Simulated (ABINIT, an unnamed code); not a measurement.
# Tc: vibrational entropy S against temperature, fitted and tested on a withheld row

System: Tc, 2 Tc in the cell, space group P6_3/mmc. Cell as run: a = 2.712, b = 2.712, c = 4.329 Å, angles 90.0, 90.0, 120.0°, 2 atoms.

Method: DFT LDA, scalar-relativistic, plane waves, PseudoDojo norm-conserving pseudopotentials (ABINIT 10.8.3). Settings shared by all rows: cutoff 38 Ha, 12×12×6 k-mesh, nonlocal form Legendre, Gaussian occupations, smearing width 0.01 Ha, 3×3×2 q-mesh, DOS mesh 19×19×10. The base run prints -0.66 GPa, mostly the error of a finite basis; the relaxation, with a smoothed and higher cutoff, had brought the cell to rest. ABINIT PseudoDojo and the unnamed code, PseudoDojo differ by 0.9 cm⁻¹ in the root mean square and by 1.2 cm⁻¹ at most, 0.5 % of the highest mode compared (acoustic modes at Γ left out; ABINIT's values are those before the sum rule). These are harmonic frequencies at zero temperature: anharmonic shifts and linewidths and thermal expansion are left out. Electron-phonon sums were run after this but are left out, since no second program bore their λ out within 30 %; a λ that a log prints is not taken as a result. The cutoff lies under the value recommended for these files.

Harmonic thermodynamic functions per atom, summed over the density of states scaled to three modes an atom; melting is ignored.

The table, with one value held back:

```
temperature (K)  vibrational entropy S (J/mol-atom/K)
              0                                  0.00
             50                                  1.82
            100                                  9.09
            200                                 22.39
            300                                 31.65
            400                                 38.51
            500                                 43.93
            600                                 48.40
            700                                     ?
            800                                 55.50
            900                                 58.41
           1000                                 61.03
```

Q: Fit the rows given and predict the vibrational entropy S at temperature = 700 K.

**Law.** At high temperature the harmonic entropy is S = 3R [ln(T/θ₀) + 1] + b/T², with kθ₀ the geometric mean of ħω, so S − 3R ln T is a straight line in 1/T² (3R = 24.943 J/(mol K), T in K). Only rows from 300 K up are used. In symbols, S − 3R ln T = c0 + c1 (10⁴/T²), with vibrational entropy S in J/mol-atom/K.

**Fit.** Least squares on 7 rows: the means are 0.0399084 for 10⁴/T² and -111.083 for S − 3R ln T; the sums about the means are Sxx = 0.00797109 and Sxy = 0.0515113. So c1 = Sxy/Sxx = 6.4623 and c0 = -111.083 − c1 × 0.0399084 = -111.341.

```
temperature (K)    10⁴/T²  S − 3R ln T  computed     fit  computed − fit
            300   0.11111    -110.6217     31.65  31.649           0.001
            400    0.0625    -110.9375     38.51  38.510           0.000
            500      0.04    -111.0835     43.93  43.931          -0.001
            600  0.027778    -111.1612     48.40  48.400           0.000
            800  0.015625    -111.2369     55.50  55.497           0.003
            900  0.012346    -111.2649     58.41  58.414          -0.004
           1000      0.01    -111.2729     61.03  61.027           0.003
```

The intercept is 3R (1 − ln θ₀), so θ₀ = exp(1 − c0/3R) = 236 K, or 164 cm⁻¹.

**Prediction.** At temperature = 700 K, 10⁴/T² = 0.020408, the fit gives S − 3R ln T = -111.2091, so the law predicts 52.197 J/mol-atom/K. The computed value is 52.20 J/mol-atom/K, within one unit of its last digit of the prediction. The row lies between fitted rows, so this is an interpolation.

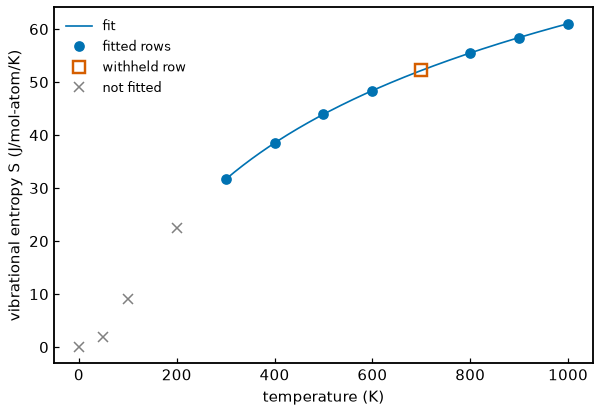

The rows, the fitted law and the withheld row.

Wall times in the study that this comes from, which may hold more runs than are used here (ABINIT, LDA, Tc, 2 atoms, k-mesh 12×12×6, cutoff 38 Ha), on shared hosts:

| run | q-mesh | hardware | wall time |
| --- | --- | --- | --- |
| single point | – | 16 MPI ranks of Arm Neoverse N1 | 15 s |
| phonons by linear response | 3×3×2 | 16 MPI ranks of Arm Neoverse N1 | 27 min |
| phonon density of states | 3×3×2 | 1 thread of Arm Neoverse N1 | 0.79 s |

Each time is that of one step. Some steps read the files of earlier runs, which need not all be listed here.

[Host names and launcher messages were left out of these logs when they were recorded.]

[Logs are printed without paths, hosts, clocks, repeated set-up lines and the standing remarks that a program may print on its own settings, such as how far it seeks lower states.]

[Hosts, paths, dates, database ids (printed as entryN), source tags and the programs' standing remarks are cut or masked in the printed files.]
